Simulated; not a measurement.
## Geometry relaxation of GaP

The run: geometry relaxation of GaP (Cm, 4 atoms in the cell). Method and program: DFT, PBE, plane waves, PAW, no spin polarisation.

The structure derives from a Materials Project entry.

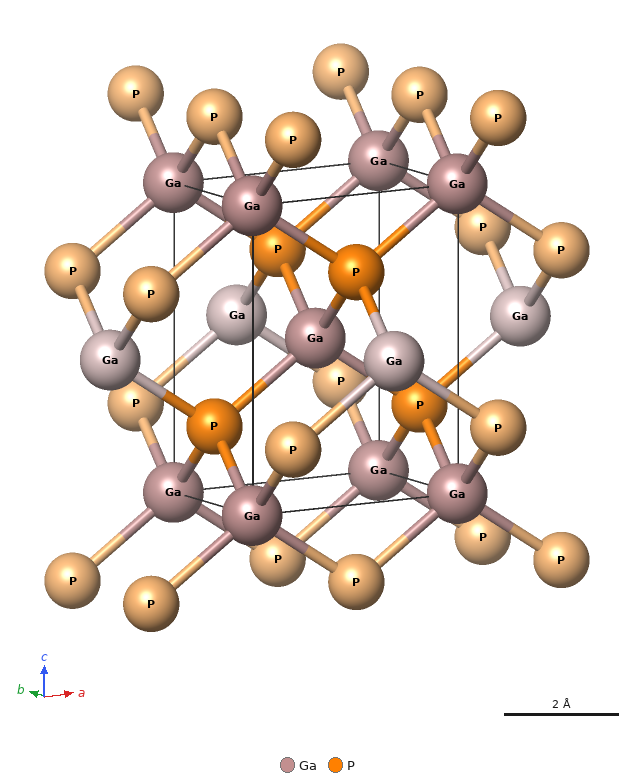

Figure 1. The input geometry (ball-and-stick view of the cell of the calculation, seen slightly off an axis; neighbours outside the cell are drawn fainter).

## Input file
```yaml
crystal:
  lattice:
    - [2.7525584901, 2.7525584901, 0.0]
    - [-2.7525584901, 2.7525584901, 0.0]
    - [0.2335623329, 0.2335623329, 5.5051169803]
  atoms:
    - { symbol: Ga, position: [-0.0041387053, 0.0, 0.0002305106] }
    - { symbol: Ga, position: [0.4958612947, 0.5, 0.5002305106] }
    - { symbol: P, position: [0.5041387053, 0.0, 0.7497694894] }
    - { symbol: P, position: [0.0041387053, 0.5, 0.2497694894] }
basis:
  ecutwfc: "200 eV"
kpoints:
  mp_grid: { grid: [8, 8, 6] }
hamiltonian:
  xc: pbe
scf:
  occupations: { method: gaussian, width: 0.02 }
output:
  forces: true
  eigenvalues: true
  stress: true
relax:
  adjacent_minimum: "off"
  f_tol: 0.008
  max_steps: 40
```

Run on 1 thread of Arm Neoverse V2, 24 GiB of memory available, shared host.

Run as:
```bash
dft run input.yaml --threads 1 --pin off --max-ram 2560MiB --backend cpu --events-out ev --progress --plain --runs-dir out
```

## Log
```
Warning: basis.ecutwfc = 200 eV is below the records' recommended 420 eV, and the density's cutoff is lower with it unless basis.ecutrho_ratio is high enough to keep the records' density cutoff: compare with a run at a higher cutoff
Warning: output.stress: scf.convergence.dr2_threshold = 6.4e-8 eV (the default of a walk held to its f_tol) is looser than the 4e-10 eV advised for a printed stress (1e-10 eV for each atom of the cell: 4). What an SCF threshold leaves in a stress goes as its square root, and in the free energy as the threshold itself, and one threshold admits the most on a small cell: of the crystals measured, under no hybrid functional and no lock of the moments, on runs that ended without the residual-converged pass, on stresses that held no estimate of that error, the worst erred by over 100 MPa in a component at 1e-7 eV an atom and by under 5 at 1e-10. Every solve of this run answers to scf.convergence.dr2_threshold, and the tensor of one is reported: a single SCF on the reported geometry and on this run's grids (its basis.xc_grid and basis.ecutrho_ratio typed), with scf.convergence.dr2_threshold at 4e-10 eV or tighter, prints it and tightens no other solve. Else set scf.convergence.dr2_threshold to 4e-10 eV or tighter. The threshold is an SCF's pass mark: one that does not reach it within its budget of iterations ends unconverged, or closes short of it on a stop that the run arms, and scf.convergence.dr2_threshold's page says what that costs each kind of run
The last accepted step is kept in [file] (removed where the run ends without a failure and the disk answers)
Engine: dft, aarch64-unknown-linux-gnu
Pseudopotentials: kind: paw
Pseudopotential: Ga, paw, valence charge 13, recommended cutoff 420 eV (normal), Ga.paw
Pseudopotential: P, paw, valence charge 5, recommended cutoff 420 eV (normal), P.paw
Functional definition: PBE
  parameter kappa = 0.804
  parameter beta = 0.06672455060314922
  exchange = pbe_x(kappa = kappa, mu = beta*pi^2/3)
  correlation = pbe_c(beta = beta)
Crystal: 4 atoms, lattice volume = 83.420 Å³
Basis set: ecut = 200 eV, 539 PW (Γ), exchange–correlation on 36×36×54 points (8 copies of the dense FFT grid, shifted against one another)
Bands: 22, of which v1, the nominal top of the filled ones, is band 18 counted from 1 (17 counted from 0)
Symmetry: 4 space group operations
Space group: Cm (ITA 8), of the structure as read, at distance tolerance 4.4e-5 Å
k-points: 130 of 384 (time reversal used)
Non-local potential: Ga, projectors of the file, l = 0: 2, l = 1: 2, l = 2: 3, l = 3: 1
Non-local potential: P, projectors of the file, l = 0: 2, l = 1: 2, l = 2: 2
PAW form: soft (Blöchl's): semilocal exchange-correlation on the pseudo side does not see the compensation charge
PAW one-centre angular grid: Ga, 590 points (default); XC on 64 Gauss nodes
PAW one-centre angular grid: P, 110 points (default); XC on 64 Gauss nodes
Initial density: superposition of atomic densities (neutral atoms: chi_scale 0, normalization atom), corrected by the library's trained network
Initial wavefunctions: pseudopotential atomic-orbital guess
Functional: x = pbe(κ = 0.804, μ = 0.2195149727645171), c = pbe(β = 0.06672455060314922)
SCF iter   1: F=—  HF=-9065.859179 eV  |F-HF|=—  |Δ(HF+E_count)|=         —  Δρ=4.82e-2  dr2=8.20e-1  ethr=1.77e-3  ⟨swp⟩=5.9  Hψ=12646  notcnv=0
preconditioner: auto → Resta (q_TF=auto, 2.372 Å⁻¹)  ε∞=4.2  [insulator: Δε(μ)=1.057 eV  Ē_g=13.590 eV  σ=0.020 eV  W_gap=1.00  n_scr=20 (ndim 8)  ℏωp=24.4 eV  f_vac=0.057  D(μ)=0.00/eV (n_scr^D=0)  ε∞_Penn≈4.2  vacuum switching on, ρ_ref=1.3e-2 e/Å³]
SCF iter   2: F=—  HF=-9061.666974 eV  |F-HF|=—  |Δ(HF+E_count)|=    4.19e0  Δρ=1.55e-2  dr2=2.22e-1  ethr=1.77e-3  ⟨swp⟩=3.6  Hψ=8378  notcnv=0
SCF iter   3: F=—  HF=-9061.538673 eV  |F-HF|=—  |Δ(HF+E_count)|=   1.28e-1  Δρ=1.19e-2  dr2=7.83e-2  ethr=6.17e-4  ⟨swp⟩=2.0  Hψ=5720  notcnv=0
SCF iter   4: F=—  HF=-9061.506317 eV  |F-HF|=—  |Δ(HF+E_count)|=   3.24e-2  Δρ=1.55e-3  dr2=1.70e-3  ethr=2.18e-4  ⟨swp⟩=2.4  Hψ=4265  notcnv=0
SCF iter   5: F=—  HF=-9061.505882 eV  |F-HF|=—  |Δ(HF+E_count)|=   4.35e-4  Δρ=3.48e-4  dr2=6.38e-5  ethr=4.73e-6  ⟨swp⟩=2.0  Hψ=5655  notcnv=0
SCF iter   6: F=—  HF=-9061.506309 eV  |F-HF|=—  |Δ(HF+E_count)|=   4.26e-4  Δρ=5.42e-5  dr2=1.97e-6  ethr=1.77e-7  ⟨swp⟩=2.2  Hψ=4983  notcnv=0
SCF iter   7: F=-9061.506310 eV  HF=-9061.506310 eV  |F-HF|=2.14e-7  |Δ(HF+E_count)|=   1.51e-6  Δρ=1.07e-5  dr2=1.34e-7  ethr=4.44e-9  ⟨swp⟩=6.0  Hψ=11901  notcnv=0
SCF 1 converged in 7 iterations: F = -9061.506310 eV  dr2 = 1.34e-7
  greatest PAW one-centre occupation: 0.997 electrons in one spin orbital (limit 2), on the Ga atom at site 1 (counted from 0), in its partial waves of l = 2
relax step   1: F+E_penalty+E_count = -9061.50631049 eV  Δ(F+E_penalty+E_count) = +0.000e0 eV  max|allowed force component| = 9.767e-2 eV/Å  Δτ_max = 0.0000 Å  (7 SCF iters, dr2 threshold 1.60e-6 eV, accepted)
Initial density: handed on by an earlier stage of this run
Initial wavefunctions: those handed on with the density
iter 1 solved again at ethr=1.86e-7 eV; its pass at ethr=3.10e-3 eV (dr2=6.70e-5 eV) is discarded
SCF iter   1: F=—  HF=-9061.507586 eV  |F-HF|=—  |Δ(HF+E_count)|=         —  Δρ=4.74e-4  dr2=7.08e-5  ethr=1.86e-7  ⟨swp⟩=2.3  Hψ=11892  notcnv=0
preconditioner: auto → Resta (q_TF=auto, 2.372 Å⁻¹)  ε∞=3.3  [insulator: Δε(μ)=1.001 eV  Ē_g=16.055 eV  σ=0.020 eV  W_gap=1.00  n_scr=20 (ndim 8)  ℏωp=24.4 eV  f_vac=0.054  D(μ)=0.00/eV (n_scr^D=0)  ε∞_Penn≈3.3  vacuum switching on, ρ_ref=1.9e-2 e/Å³]
SCF iter   2: F=—  HF=-9061.507971 eV  |F-HF|=—  |Δ(HF+E_count)|=   3.85e-4  Δρ=2.56e-4  dr2=2.28e-5  ethr=1.86e-7  ⟨swp⟩=1.0  Hψ=2860  notcnv=0
SCF iter   3: F=-9061.507980 eV  HF=-9061.507980 eV  |F-HF|=2.79e-7  |Δ(HF+E_count)|=   9.14e-6  Δρ=2.08e-5  dr2=3.62e-7  ethr=1.66e-9  ⟨swp⟩=3.8  Hψ=13188  notcnv=0
SCF 2 converged in 3 iterations: F = -9061.507980 eV  dr2 = 3.62e-7
relax step   2: F+E_penalty+E_count = -9061.50798014 eV  Δ(F+E_penalty+E_count) = -1.670e-3 eV  max|allowed force component| = 3.220e-2 eV/Å  Δτ_max = 0.0045 Å  (3 SCF iters, dr2 threshold 5.96e-7 eV, accepted)
SCF iter   1: F=—  HF=-9061.507816 eV  |F-HF|=—  |Δ(HF+E_count)|=         —  Δρ=2.36e-4  dr2=1.98e-5  ethr=4.77e-7  ⟨swp⟩=2.8  Hψ=8173  notcnv=0
preconditioner: auto → Resta (q_TF=auto, 2.372 Å⁻¹)  ε∞=3.3  [insulator: Δε(μ)=0.979 eV  Ē_g=16.055 eV  σ=0.020 eV  W_gap=1.00  n_scr=20 (ndim 8)  ℏωp=24.4 eV  f_vac=0.053  D(μ)=0.00/eV (n_scr^D=0)  ε∞_Penn≈3.3  vacuum switching on, ρ_ref=1.9e-2 e/Å³]
SCF iter   2: F=—  HF=-9061.508181 eV  |F-HF|=—  |Δ(HF+E_count)|=   3.65e-4  Δρ=1.28e-4  dr2=6.58e-6  ethr=5.51e-8  ⟨swp⟩=1.6  Hψ=4111  notcnv=0
SCF iter   3: F=—  HF=-9061.508183 eV  |F-HF|=—  |Δ(HF+E_count)|=   2.63e-6  Δρ=1.35e-5  dr2=1.73e-7  ethr=1.83e-8  ⟨swp⟩=2.3  Hψ=5157  notcnv=0
SCF iter   4: F=-9061.508183 eV  HF=-9061.508183 eV  |F-HF|=2.74e-8  |Δ(HF+E_count)|=   7.33e-8  Δρ=4.98e-6  dr2=1.46e-8  ethr=1.80e-10  ⟨swp⟩=4.9  Hψ=10973  notcnv=0
SCF 3 converged in 4 iterations: F = -9061.508183 eV  dr2 = 1.46e-8
relax step   3: F+E_penalty+E_count = -9061.50818330 eV  Δ(F+E_penalty+E_count) = -2.032e-4 eV  max|allowed force component| = 4.333e-4 eV/Å  Δτ_max = 0.0022 Å  (4 SCF iters, accepted)
```

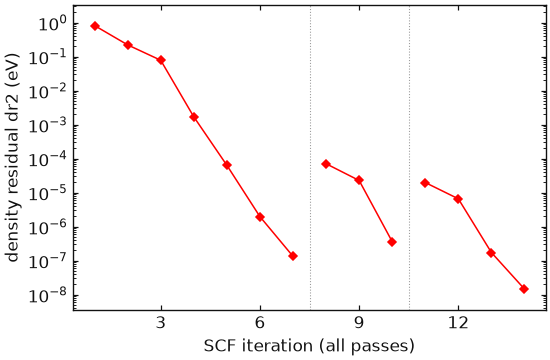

Figure 2. Convergence of the self-consistent field: density residual dr2 against the SCF iteration. The dotted lines part the SCF passes of the relaxation: geometry steps, rejected trials and re-solves on a re-selected basis. The passes take 7, 3 and 4 iterations.

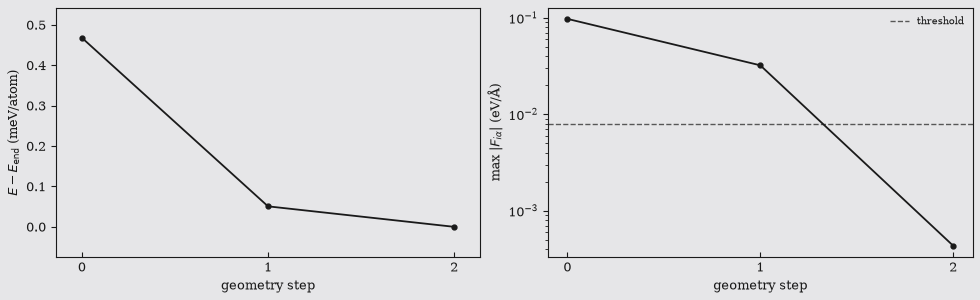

Figure 3. Progress of the relaxation, step by step (the first geometry is step 0 here and step 1 in the log). The largest moves, 0.007 Å, are those of Ga1, Ga2, P3 and P4. By element the largest moves are P 0.007 Å, Ga 0.007 Å. The cell stays as it was. Among the contacts that change: Ga1–P3 2.344 → 2.356 Å. The space group stays Cm (No. 8). Over 2 geometry steps the energy falls by 0.5 meV per atom. The largest force component goes from 0.098 to 0.00043 eV/Å. (Atoms are counted from 1 in the order of the input.)

```
SCF converged after 4 iterations
Free energy (F): -9061.508183 eV
Harris-Foulkes:  -9061.508183 eV  (|F-HF|=2.74e-8)
Internal energy: -9061.508183 eV  (E = F + TS)
E sigma→0 (E₀):  -9061.508183 eV
Fermi energy:    7.289758 eV
--- Per-component energies (eV) ---
  E_band       = -210.947142
  E_kinetic    = 386.310053
  E_local      = -4454.066573  (includes V_loc(G=0)·N_el)
  E_nonlocal   = 1008.336096
  E_hartree    = 2062.270536
  E_xc         = -261.588071
  E_vxc        = -237.872634  (∫ρ·V_xc dr)
  E_paw        = -5203.454486  (= ΣΔE_a)
  E_vpaw       = -1038.104928  (= ΣTr[D̂ρ^β])
  E_aug_tail   = -0.091874  (compensation charges beyond the density's cutoff)
  E_ewald      = -2599.223864
  E_smearing   = -0.000000  (= −TS)
  E_closure    = -0.000000  (closes the sum)
  Σ components = -9061.508183   (vs F -9061.508183, Δ=0.00e0)
--- Forces (eV/Å), atoms counted from 1 ---
  atom   1  Ga    -0.00007630    -0.00007630     0.00043228
  atom   2  Ga    -0.00007630    -0.00007630     0.00043228
  atom   3  P      0.00010250     0.00010250    -0.00043441
  atom   4  P      0.00010250     0.00010250    -0.00043441
  max |Σ_I F_I| component: 5.24e-5 eV/Å
--- Stress (GPa, compression-positive) ---
       -0.052523       0.211071      -2.518229
        0.211071      -0.052523      -2.518229
       -2.518229      -2.518229       0.215477
  P = ⅓ Tr σ = 0.0368 GPa (0.368 kbar)
--- Band table (eV; the first three rows and the last of 130) ---
  k-point 0: bands = ["-12.0704", "-11.9923", "-11.9663", "-11.9329", "-11.9124", "-11.9114", "-11.8566", "-11.7773", "-11.6588", "-11.6155", "-5.5448", "-2.6812", "-0.1018", "4.0437", "4.0616", "6.3837", "6.6104", "6.7998", "8.1262", "8.4221", "8.4786", "10.2749"]
  k-point 1: bands = ["-12.0860", "-12.0830", "-12.0427", "-11.9770", "-11.9403", "-11.9330", "-11.8671", "-11.7117", "-11.6818", "-11.6735", "-5.4410", "-3.1036", "0.4513", "4.1540", "4.1736", "5.6312", "6.3023", "6.3427", "8.3007", "8.8948", "8.9052", "10.1818"]
  k-point 2: bands = ["-12.0775", "-12.0560", "-12.0431", "-12.0004", "-11.9521", "-11.8849", "-11.8083", "-11.7956", "-11.7824", "-11.7272", "-5.1110", "-3.8625", "1.6017", "4.3054", "4.4809", "4.4973", "5.6459", "5.6696", "8.4401", "9.3349", "9.6123", "10.2061"]
  k-point 129: bands = ["-12.0028", "-12.0028", "-11.9326", "-11.9326", "-11.8434", "-11.8434", "-11.6850", "-11.6850", "-11.5279", "-11.5279", "-2.6040", "-2.6040", "0.1034", "0.1034", "3.1614", "3.1614", "3.3886", "3.3886", "10.9460", "10.9460", "11.5047", "11.5047"]
--- Relaxed structure (3 steps of the walk, 3 accepted, 0 SCFs on fresh bases) ---
  F+E_penalty+E_count = -9061.50818330 eV   max|allowed force component| = 4.333e-4 eV/Å
  atoms:
    - { symbol: Ga, position: [-0.0058571016371914255, 0.0, 0.00035968511992812553] }
    - { symbol: Ga, position: [0.4941428983628086, 0.5, 0.5003596851199281] }
    - { symbol: P, position: [0.5058571016371913, 0.0, 0.7496403148800719] }
    - { symbol: P, position: [0.005857101637191383, 0.49999999999999994, 0.24964031488007185] }
```

## Trajectory as extended XYZ (Å, eV, eV/Å), 3 frames, from step=1 to step=3
```
4
Lattice="2.7526 2.7526 0.0000 -2.7526 2.7526 0.0000 0.2336 0.2336 5.5051" Properties=species:S:1:pos:R:3:forces:R:3 step=1 energy=-9061.50631
Ga   -0.0113   -0.0113    0.0013   -0.0977  -0.0977   0.0267
Ga    0.1054    2.8580    2.7538   -0.0977  -0.0977   0.0267
P     1.5628    1.5628    4.1276    0.0977   0.0977  -0.0267
P    -1.3066    1.4460    1.3750    0.0977   0.0977  -0.0267
4
Lattice="2.7526 2.7526 0.0000 -2.7526 2.7526 0.0000 0.2336 0.2336 5.5051" Properties=species:S:1:pos:R:3:forces:R:3 step=2 energy=-9061.50798
Ga   -0.0145   -0.0145    0.0019   -0.0321  -0.0321   0.0061
Ga    0.1023    2.8549    2.7544   -0.0321  -0.0321   0.0061
P     1.5659    1.5659    4.1270    0.0323   0.0323  -0.0061
P    -1.3034    1.4491    1.3744    0.0323   0.0323  -0.0061
4
Lattice="2.7526 2.7526 0.0000 -2.7526 2.7526 0.0000 0.2336 0.2336 5.5051" Properties=species:S:1:pos:R:3:forces:R:3 step=3 energy=-9061.50818
Ga   -0.0160   -0.0160    0.0020   -0.0001  -0.0001   0.0004
Ga    0.1007    2.8533    2.7545   -0.0001  -0.0001   0.0004
P     1.5675    1.5675    4.1269    0.0001   0.0001  -0.0004
P    -1.3019    1.4507    1.3743    0.0001   0.0001  -0.0004
```

## Results in brief

```csv
quantity,value
outcome,converged
space group (tolerance 0.01 Å),Cm (8)
electrons treated,36
free energy,−9061.5082 eV
Fermi energy,7.290 eV
gap on the k-point mesh,0.98 eV
pressure,0.04 GPa
final volume,83.42 Å³
largest force (length of the vector) at the end,under 0.001 eV/Å
final cell,"a = 3.893 Å, b = 3.893 Å, c = 5.515 Å, α = 90.00°, β = 86.57°, γ = 90.00°"
wall time,21 s
peak memory,0.37 GiB
```

## Notes

Settings chosen away from the usual ones: basis.ecutwfc set to 200 eV (from 420). These settings are looser than, or depart from, a standard set-up, so the numbers are not reference values for this system. The program warns: the cutoff is below the recommended one; the SCF threshold is looser than advised for the printed stress.
